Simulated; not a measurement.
# Relaxation around an O interstitial in AlP

An O interstitial in AlP, a crystal with space group F4̄3m: charge state −1, in a supercell of 55 atoms whose total spin moment was set to 1 μB. The atoms were relaxed with r²SCAN.

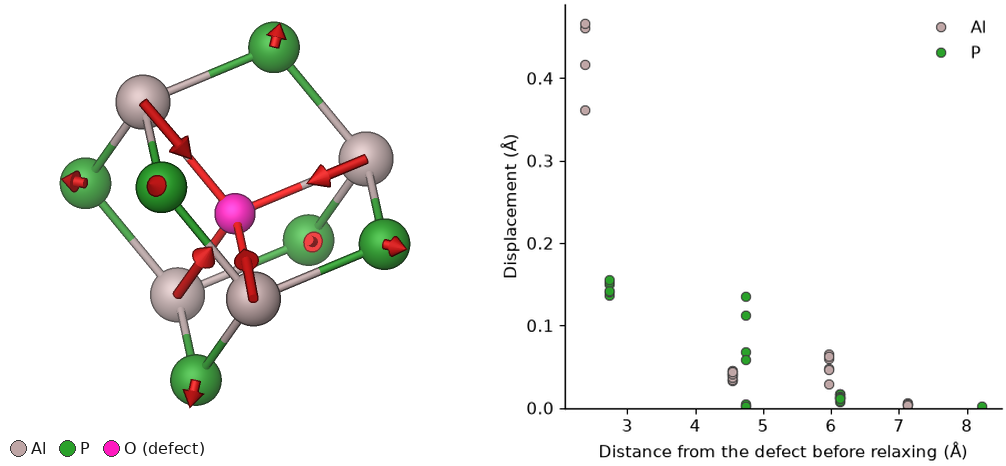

Left: the surroundings of the defect before relaxing, with arrows 3 times as long as the displacements. Right: how far each other atom moves.

The nearest neighbours of the O atom are four Al. Their distance from it shrinks from 2.37 to 1.95 Å on average. They don't all do so alike: afterwards they lie between 1.91 and 2.01 Å away. The largest displacement of another atom is 0.47 Å; beyond 5.8 Å, half the shortest distance between a defect and its periodic image, no atom moves by more than 0.07 Å.

The run (relaxation of atoms, r2SCAN, spin-polarised, Al27P27O, 55 atoms, charge -1, k-mesh 2×2×2, cutoff 500 eV) took 22 min on 4 threads of Arm Neoverse V1, shared host.
